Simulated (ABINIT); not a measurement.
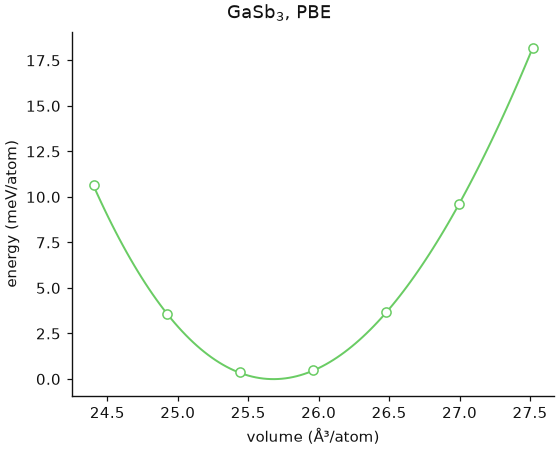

The figure shows the energy against volume for GaSb₃, space group Fm-3m (No. 225).

Structure:
```yaml
crystal:
  lattice:
    - [0.00000, 3.73060, 3.73060]
    - [3.73060, 0.00000, 3.73060]
    - [3.73060, 3.73060, 0.00000]
  atoms:
    - { symbol: Sb, position: [0.50000, 0.50000, 0.50000] }
    - { symbol: Sb, position: [0.75000, 0.75000, 0.75000] }
    - { symbol: Sb, position: [0.25000, 0.25000, 0.25000] }
    - { symbol: Ga, position: [0.00000, 0.00000, 0.00000] }
```

Computed with ABINIT 10.8.3: plane-wave DFT, no spin polarisation; energies at scaled volumes of the given cell, shape and fractions fixed, counted from the fit's minimum, third-order Birch-Murnaghan fit. Level: PBE.

k mesh 6×6×6; occupations Fermi–Dirac; smearing width 0.05 eV; potentials JTH PAW PBE v2.0; wave cutoff 462.6 eV; program settings ecut fine grid 925.187 eV.

From this curve and the settings, what does the calculation give for the pressure at the same points?

The pressure falls from 2.54 GPa at volume 24.40 Å³/atom to −3.25 GPa at 27.52 Å³/atom, and changes sign near 25.54 Å³/atom.

| volume (Å³/atom) | pressure (GPa) |
| --- | --- |
| 24.40 | 2.54 |
| 24.92 | 1.28 |
| 25.44 | 0.19 |
| 25.96 | −0.78 |
| 26.48 | −1.68 |
| 27.00 | −2.50 |
| 27.52 | −3.25 |

Caveats: pressures at fixed basis lie under the slope of the energies.

Cost: the PBE equation of state behind this (4 atoms in its input) took 5.1 min of wall time on one thread of Arm Neoverse V2. Launch command: `abinit run.abi > log 2>&1`. The host was shared, so the time is rough.
